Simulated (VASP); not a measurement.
# Cu2O (Cuprite) with PBE: from relaxation to properties

What structure and properties does PBE give Cu2O (Cuprite), and how near are they to the measured ones? The steps: relaxing cell and atoms (PBE), second relaxation, single point with fields (PBE), band structure (PBE), density of states (PBE), zone-centre phonons (PBE), optical spectrum (PBE), electric field gradients (PBE), core-level energies (PBE), band structure (HSE06) and band structure (TB-mBJ). The start is a cell from a database of measured crystal structures.

Method: PBE; plane waves and PAW (Cu, O), in the first sound run; inputs show where later runs differ, in VASP 6.6.1.

**What experiment says.**

“Phonons, Nature of Bonding and Their Relation to Anomalous Thermal Expansion Behavior of M2O (M=Au, Ag, Cu)” (2013, arxiv:1311.4701) quotes from earlier work for Cu2O, cuprite, simple cubic (powder, 293 K): lattice constant a (cubic lattice parameter) 4.268 Å [room-temperature value, includes thermal expansion effects].

“Importance of surface oxygen vacancies for ultrafast hot carrier relaxation and transport in Cu2O” (2021, arxiv:2103.03167) quotes from earlier work for Cu2O, cuprite (literature value for bulk): band gap (direct band gap, experimental column) 2.17 eV.

Most raw output is cut from this account.

### 1. Starting point

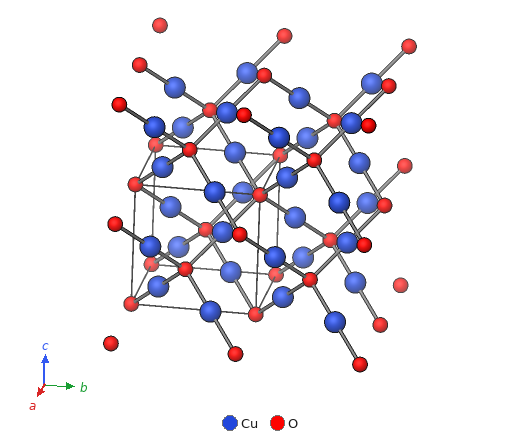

Start, viewed slightly off an axis; copper blue, oxygen red. 2×2×2 cells are drawn. Bonds to atoms that aren't drawn are left out. Some periodic images of atoms are drawn too.

As a file:

```xyz
6
Lattice="4.2685 0.0000 0.0000 0.0000 4.2685 0.0000 0.0000 0.0000 4.2685" Properties=species:S:1:pos:R:3 pbc="T T T"
Cu    1.0671    1.0671    1.0671
Cu    1.0671    3.2014    3.2014
Cu    3.2014    3.2014    1.0671
Cu    3.2014    1.0671    3.2014
O     0.0000    0.0000    0.0000
O     2.1343    2.1343    2.1343
```

### 2. Relaxing cell and atoms (PBE)

Properties are meant for the cell that this level of theory prefers, so cell and atoms are relaxed first (ISIF = 3) until forces and stress are small; EDIFFG sets the threshold. PBE, the usual starting point, adds the gradient of the density.

File INCAR:

```
SYSTEM = Cu2O
PREC = Accurate
ENCUT = 520
EDIFF = 1E-06
NELM = 100
ISMEAR = 0
SIGMA = 0.05
LREAL = .FALSE.
ALGO = Normal
GGA = PE
NBANDS = 34
LASPH = .TRUE.
LORBIT = 11
LWAVE = .FALSE.
LCHARG = .FALSE.
KPAR = 4
IBRION = 2
NSW = 60
ISIF = 3
EDIFFG = -0.01
```

File POSCAR:

```
Cu2O
1.0
    4.2685000000      0.0000000000      0.0000000000
    0.0000000000      4.2685000000      0.0000000000
    0.0000000000      0.0000000000      4.2685000000
Cu O
4 2
Direct
    0.2500000000      0.2500000000      0.2500000000
    0.2500000000      0.7500000000      0.7500000000
    0.7500000000      0.7500000000      0.2500000000
    0.7500000000      0.2500000000      0.7500000000
    0.0000000000      0.0000000000      0.0000000000
    0.5000000000      0.5000000000      0.5000000000
```

File KPOINTS:

```
Automatic mesh
0
Gamma
5 5 5
0 0 0
```

The projector-augmented-wave data sets are Cu and O (PBE family, release 64).

On the command line:

```sh
> mpirun -np 4 vasp_std
```

Elapsed: 11 s, on 4 MPI ranks of Intel Xeon 6975P-C (Granite Rapids), shared host; peak memory 0.72 GiB.

The gap is read on the k-mesh alone, so it is an upper bound where the band edges lie off the mesh. The run keeps the 48 symmetry operations of its start, so it cannot find a distortion of lower symmetry.

Step by step:

| step | energy less that of the first step (eV) | largest force (eV/Å) | pressure (GPa) | volume (Å³) |
| --- | --- | --- | --- | --- |
| 1 | 0.0000 | 0.0000 | 3.23 | 77.77 |
| 2 | -0.0188 | 0.0000 | -1.16 | 80.75 |
| 3 | -0.0217 | 0.0000 | 0.02 | 79.94 |

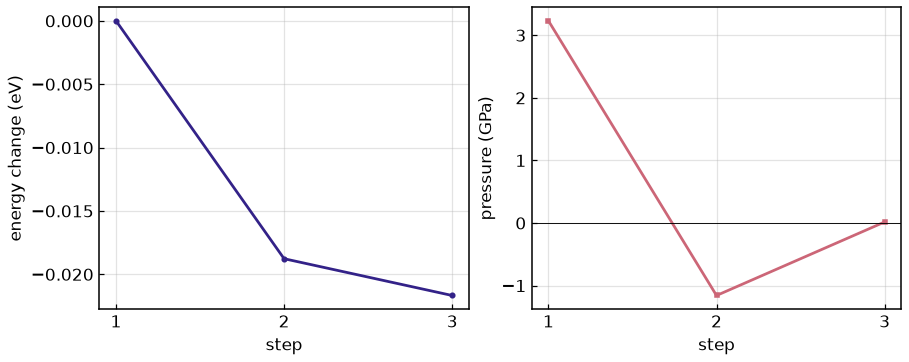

Energy and pressure along the relaxation.

```csv
"conventional cell, symmetrised",before,after,change
a (Å),4.269,4.308,+0.9 %
b (Å),4.269,4.308,+0.9 %
c (Å),4.269,4.308,+0.9 %
volume (Å³/atom),12.96,13.32,+2.8 %
```

The relaxed structure:

```xyz
6
Lattice="4.3078 0.0000 0.0000 0.0000 4.3078 0.0000 0.0000 0.0000 4.3078" Properties=species:S:1:pos:R:3 pbc="T T T"
Cu    1.0770    1.0770    1.0770
Cu    1.0770    3.2309    3.2309
Cu    3.2309    3.2309    1.0770
Cu    3.2309    1.0770    3.2309
O     0.0000    0.0000    0.0000
O     2.1539    2.1539    2.1539
```

A gap read on the k-mesh alone can miss the band edges.

This step gave:

| Quantity | Value |
| --- | --- |
| electrons | 56 |
| bands | 34 |
| irreducible k-points | 10 |
| symmetry operations | 48 |
| free energy (TOTEN) | -27.28 eV |
| Fermi energy | 4.631 eV |
| pressure | 0.01590 GPa |
| metallic | no |
| valence top at k | 0, 0, 0 |
| conduction bottom at k | 0, 0, 0 |
| least direct gap at k | 0, 0, 0 |
| SCF cycles over all ionic steps | 35 |
| gap on the k-mesh | 0.4661 eV |
| least direct gap on the k-mesh | 0.4661 eV |

It ends with forces that vanish by symmetry and a pressure of 0.02 GPa. The volume lies +2.8 % from that of the database's start.

### 3. Second relaxation

The basis stayed that of the start cell while the cell moved. A rerun from the cell reached resets it; the error of the finite cutoff stays.

INCAR is that of step 2.

POSCAR, as its differences from that of step 2:

```diff
@@ -2,5 +2,5 @@
 1.0
-    4.2685000000      0.0000000000      0.0000000000
-    0.0000000000      4.2685000000      0.0000000000
-    0.0000000000      0.0000000000      4.2685000000
+    4.3078385414      0.0000000000      0.0000000000
+    0.0000000000      4.3078385414      0.0000000000
+    0.0000000000      0.0000000000      4.3078385414
 Cu O
```

KPOINTS is that of step 2.

On the command line:

```sh
> mpirun -np 4 vasp_std
```

Elapsed: 4.8 s, on 4 MPI ranks; peak memory 0.71 GiB; 17 s of CPU time.

Little changed from the start: no atom moved by 0.005 Å and no cell edge by 0.1 %.

This step gave:

```
free energy (TOTEN)             : -27.29 eV
pressure                        : -0.04007 GPa
SCF cycles over all ionic steps : 15
gap on the k-mesh               : 0.4662 eV
least direct gap on the k-mesh  : 0.4662 eV
```

It ends with forces that vanish by symmetry and a pressure of -0.04 GPa. The volume moved by under 0.01 %: the run met its threshold at the first step.

### 4. Single point with fields (PBE)

A single point on the relaxed cell gives a clean self-consistent state, with density, ELF and potential written out.

INCAR, as its differences from that of step 3:

```diff
@@ -14,7 +14,5 @@
 LWAVE = .FALSE.
-LCHARG = .FALSE.
-KPAR = 4
-IBRION = 2
-NSW = 60
-ISIF = 3
-EDIFFG = -0.01
+LCHARG = .TRUE.
+ISIF = 2
+LELF = .TRUE.
+LVHAR = .TRUE.
```

POSCAR is that of step 3.

KPOINTS is that of step 3.

On the command line:

```sh
> mpirun -np 4 vasp_std
```

The job ended after 5 s (4 MPI ranks; peak memory 0.49 GiB; 18 s of CPU time).

This step gave:

```yaml
scf_cycles: 15
bands: 36
fermi_energy: 4.660 eV
pressure: -0.03758 GPa
```

Valence electrons inside each PAW sphere by angular momentum. Sphere charges, by row:

```
atom  s (e)  p (e)  d (e)  tot (e)
 Cu1  0.414  0.305  9.224    9.943
 Cu2  0.414  0.305  9.224    9.943
 Cu3  0.414  0.305  9.224    9.943
 Cu4  0.414  0.305  9.224    9.943
  O5  1.544  3.466      0     5.01
  O6  1.544  3.466      0     5.01
```

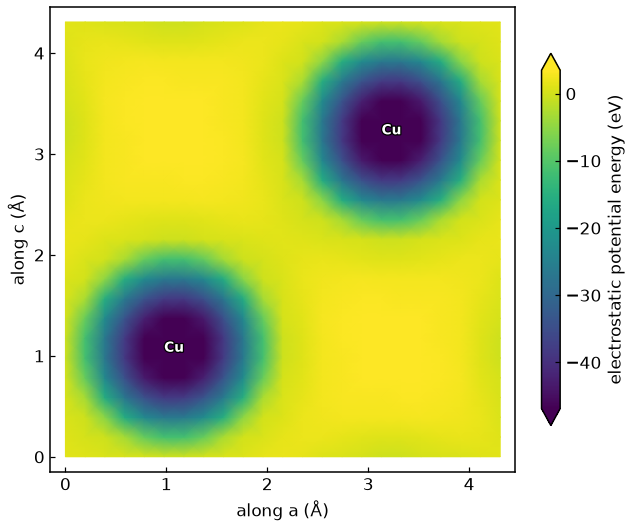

Electrostatic potential energy in the ac plane at fractional y = 0.250, with atoms of Cu within 0.2 Å of it. With pseudopotentials it is smooth inside the atoms' cores, unlike the true potential.

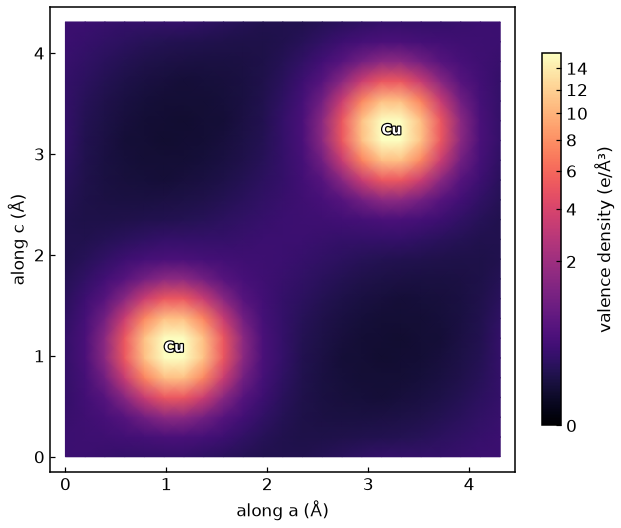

Valence density in the ac plane at fractional y = 0.250, with atoms of Cu within 0.2 Å of it. It is the smooth field of the valence electrons, not physical close to the nuclei. The colour scale is stretched toward low values.

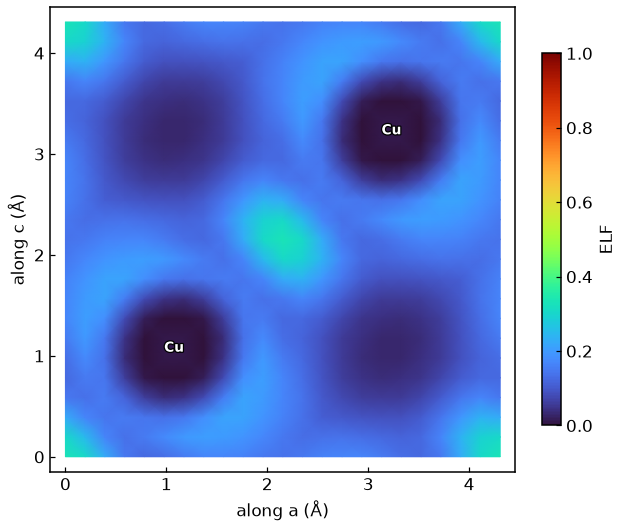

ELF in the ac plane at fractional y = 0.250, with atoms of Cu within 0.2 Å of it. It is the smooth field of the valence electrons, not physical close to the nuclei.

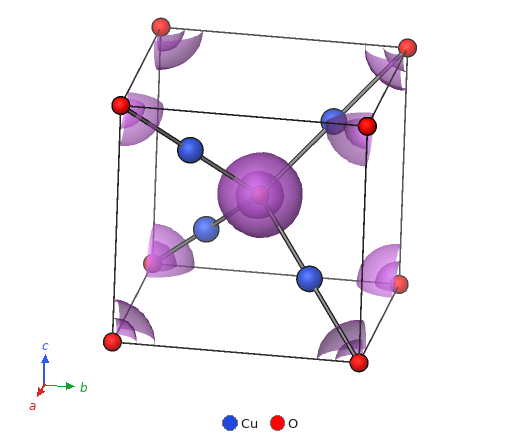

Surface of ELF = 0.76. Bonds to atoms that aren't drawn are left out.

In this run the pressure is -0.04 GPa, small enough to go on.

### 5. Band structure (PBE)

The mesh alone shows little of the dispersion and can miss band extrema, so KPOINTS_OPT adds a path through the symmetry points after the self-consistent cycle.

File INCAR:

```
SYSTEM = Cu2O
PREC = Accurate
ENCUT = 520
EDIFF = 1E-06
NELM = 100
ISMEAR = 0
SIGMA = 0.05
LREAL = .FALSE.
ALGO = Normal
GGA = PE
NBANDS = 44
LASPH = .TRUE.
LORBIT = 11
LWAVE = .FALSE.
LCHARG = .FALSE.
KPAR = 4
```

POSCAR is that of step 4.

KPOINTS is that of step 4.

File KPOINTS_OPT:

```
Line mode
16
Line-mode
Reciprocal
  0.00000000   0.00000000   0.00000000 GAMMA
  0.00000000   0.50000000   0.00000000 X

  0.00000000   0.50000000   0.00000000 X
  0.50000000   0.50000000   0.00000000 M

  0.50000000   0.50000000   0.00000000 M
  0.00000000   0.00000000   0.00000000 GAMMA

  0.00000000   0.00000000   0.00000000 GAMMA
  0.50000000   0.50000000   0.50000000 R

  0.50000000   0.50000000   0.50000000 R
  0.00000000   0.50000000   0.00000000 X

  0.50000000   0.50000000   0.00000000 M
  0.50000000   0.50000000   0.50000000 R
```

On the command line:

```sh
> mpirun -np 4 vasp_std
```

Run time: 22 s. Hardware: 4 MPI ranks; peak memory 0.8 GiB.

This step gave:

```
SCF cycles                        : 14
bands                             : 44
Fermi energy                      : 4.633 eV
pressure                          : 0.1385 GPa
least gap on mesh and path        : 0.4657 eV
least direct gap on mesh and path : 0.4661 eV
```

Electronic bands along the path, in eV, zero at the valence-band top; v1 is the highest filled band, c1 the lowest empty one:

| point | v4 | v3 | v2 | v1 | c1 | c2 | c3 | c4 |
| --- | --- | --- | --- | --- | --- | --- | --- | --- |
| Γ | -1.50 | 0.00 | 0.00 | 0.00 | 0.47 | 1.36 | 1.36 | 7.75 |
| X | -1.14 | -1.14 | -0.37 | -0.37 | 2.19 | 2.19 | 4.25 | 4.25 |
| M | -1.15 | -1.15 | -0.62 | -0.62 | 1.91 | 1.91 | 3.79 | 3.79 |
| Γ | -1.50 | 0.00 | 0.00 | 0.00 | 0.47 | 1.36 | 1.36 | 7.75 |
| R | -0.96 | -0.54 | -0.54 | -0.54 | 2.51 | 2.51 | 2.51 | 4.78 |
| X | -1.14 | -1.14 | -0.37 | -0.37 | 2.19 | 2.19 | 4.25 | 4.25 |
| jump to M | -1.15 | -1.15 | -0.62 | -0.62 | 1.91 | 1.91 | 3.79 | 3.79 |
| R | -0.96 | -0.54 | -0.54 | -0.54 | 2.51 | 2.51 | 2.51 | 4.78 |

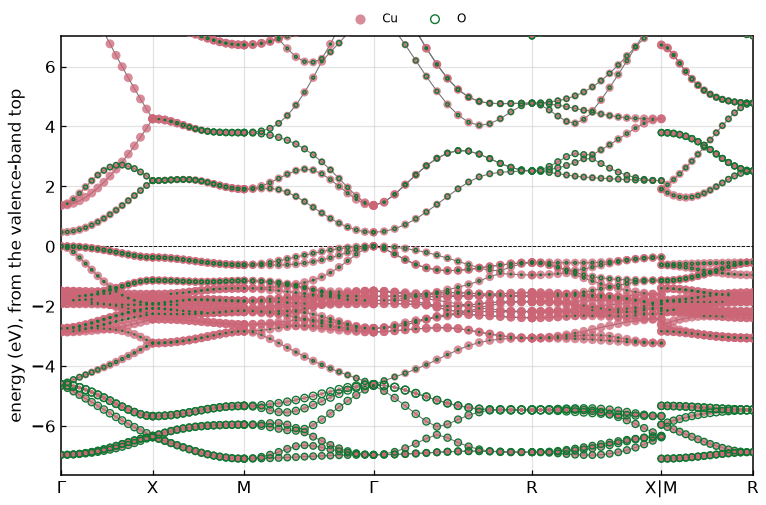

Electronic bands along the path; dots are coloured as in the legend, and their area grows with the weight.

The path finds the gap of the mesh within 0.02 eV, so the mesh comes close to both band edges.

### 6. Density of states (PBE)

Here the states are counted by energy and projected on the atoms. The mesh is finer than in the run before.

INCAR, as its differences from that of step 5:

```diff
@@ -5,3 +5,3 @@
 NELM = 100
-ISMEAR = 0
+ISMEAR = -5
 SIGMA = 0.05
@@ -16 +16,2 @@
 KPAR = 4
+NEDOS = 2001
```

POSCAR is that of step 5.

File KPOINTS:

```
Automatic mesh
0
Gamma
8 8 8
0 0 0
```

On the command line:

```sh
> mpirun -np 4 vasp_std
```

Run time: 19 s. Hardware: 4 MPI ranks; peak memory 0.89 GiB.

This step gave:

```
irreducible k-points : 35
Fermi energy         : 4.414 eV
pressure             : 0.09704 GPa
```

The density of states has structure finer than the step of the table below, so its rows give means over 1 eV, whole bins alone (the curve runs from -12.0 to 7.33 eV). Peaks (eV: height): total -2.7: 13.5, -2.2: 35.7, -1.7: 38.9, -0.6: 14.0; Cu d -2.7: 11.4, -2.2: 32.7, -1.7: 37.3, -0.6: 10.2; O p -6.9: 5.74, -6.3: 2.38, -5.5: 6.88, -1.2: 1.44; Cu s -6.9: 1.46, -2.9: 0.386, -0.6: 1.21, 6.7: 0.417; Cu p -5.5: 1.48, -1.2: 0.303, 2.7: 0.569, 3.2: 0.579.

States under -12.0 eV and over 7.3 eV are left out. Table of density of states by energy, zero at the valence-band top; means over each step; values in states/eV/cell:

```csv
energy (eV),total,Cu d,O p,Cu s,Cu p
-8,0,0,0,0,0
-7,4.58,0.981,2.02,0.483,0.0897
-6,3.95,0.714,1.91,0.172,0.275
-5,3.41,0.472,1.80,0.0161,0.363
-4,0.652,0.319,0.0428,0.0753,0.0125
-3,5.79,4.46,0.0521,0.229,0.0720
-2,24.1,22.4,0.218,0.0782,0.118
-1,7.45,5.94,0.653,0.298,0.117
0,1.88,1.35,0.221,0.157,0.0120
1,0.403,0.209,0.0411,0.0329,0.00740
2,2.29,0.649,0.289,0.188,0.237
3,2.73,0.525,0.488,0.0671,0.464
4,1.62,0.281,0.259,0.0969,0.255
5,1.54,0.239,0.171,0.226,0.198
6,1.79,0.195,0.113,0.327,0.263
```

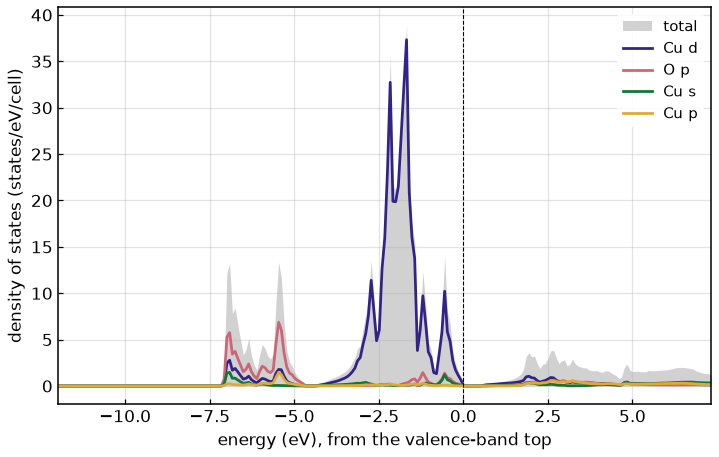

Density of states, plotted against energy.

The gap on this mesh is 0.47 eV. In the top eV of the valence band the largest shares in the PAW spheres are Cu d 73 %, O p 10 % and Cu s 8 %. The rest lies in smaller channels or between the spheres.

### 7. Zone-centre phonons (PBE)

Zone-centre modes test whether the atoms sit at a minimum within this cell. IBRION = 8 takes the force constants from linear response, which needs tightly converged orbitals.

File INCAR:

```
SYSTEM = Cu2O
PREC = Accurate
ENCUT = 520
EDIFF = 1E-08
NELM = 100
ISMEAR = 0
SIGMA = 0.05
LREAL = .FALSE.
ALGO = Normal
GGA = PE
NBANDS = 34
LASPH = .TRUE.
LORBIT = 11
LWAVE = .FALSE.
LCHARG = .FALSE.
KPAR = 4
IBRION = 8
ISIF = 2
```

POSCAR is that of step 6.

File KPOINTS:

```
Automatic mesh
0
Gamma
5 5 5
0 0 0
```

On the command line:

```sh
> mpirun -np 4 vasp_std
```

Wall time 61 s (4 MPI ranks); peak memory 1.4 GiB.

Energies printed during the response cycles are not total energies of the cell.

This step gave:

| Quantity | Value |
| --- | --- |
| bands | 34 |
| irreducible k-points | 10 |
| pressure of the cell | 0.03323 GPa |
| largest force of the cell | 0 eV/Å |
| Fermi energy | 4.631 eV |

Transverse limit, no LO-TO splitting. Modes at Γ, with each element's share of the kinetic energy:

```csv
mode,frequency (cm⁻¹),symmetry,Cu %,O %
1,-0.1,acoustic,89,11
2,-0.1,acoustic,89,11
3,-0.1,acoustic,89,11
4,69.1,T2u,100,0
5,69.1,T2u,100,0
6,69.1,T2u,100,0
7,83.3,Eu,100,0
8,83.3,Eu,100,0
9,143.9,T1u,89,11
10,143.9,T1u,89,11
11,143.9,T1u,89,11
12,338.3,A2u,100,0
13,497.0,T2g,0,100
14,497.0,T2g,0,100
15,497.0,T2g,0,100
16,609.6,T1u,23,77
17,609.6,T1u,23,77
18,609.6,T1u,23,77
```

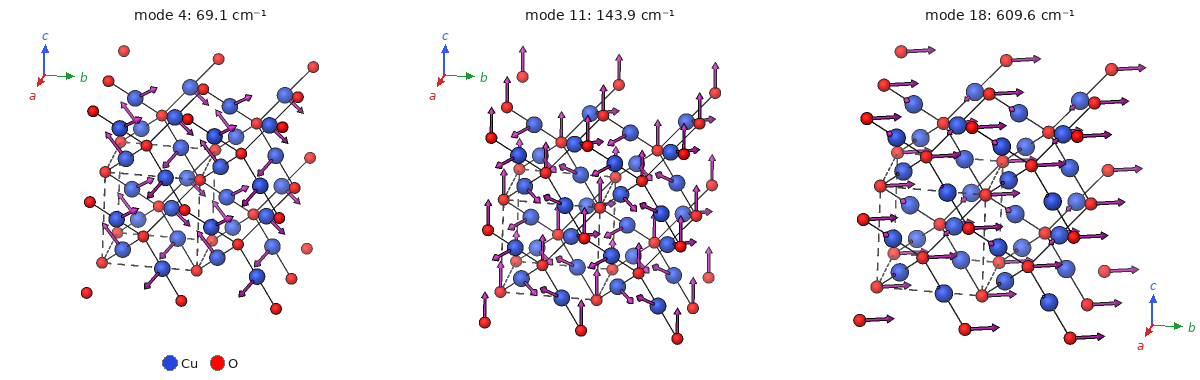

Displacement patterns of modes 4, 11 and 18 at Γ; arrows are exaggerated. Bonds to atoms that aren't drawn are left out. 2×2×2 cells are drawn. Some periodic images of atoms are drawn too.

The three acoustic modes lie within 0.1 cm⁻¹ of zero, and all others are real. By the characters of their eigenvectors the optical modes sort into (cm⁻¹) Raman active: T2g 497; infrared active: T1u 144, T1u 610; silent: T2u 69, Eu 83, A2u 338. With a centre of inversion no mode is active in both.

(Continued in part 2 of 2.)

[Lines on the potential files, build, host, timing and source positions are cut from VASP's logs without a mark.]

[Logs are printed without paths, hosts, clocks, repeated set-up lines and the standing remarks that a program may print on its own settings, such as how far it seeks lower states.]

[Hosts, paths, dates, database ids (printed as entryN), source tags and the programs' standing remarks are cut or masked in the printed files.]

[A measured line is paired with the nearest computed mode of its activity, which favours agreement.]

[In band tables of VASP the shares of atoms and orbitals are scaled to a sum of 1 inside the atoms' spheres.]
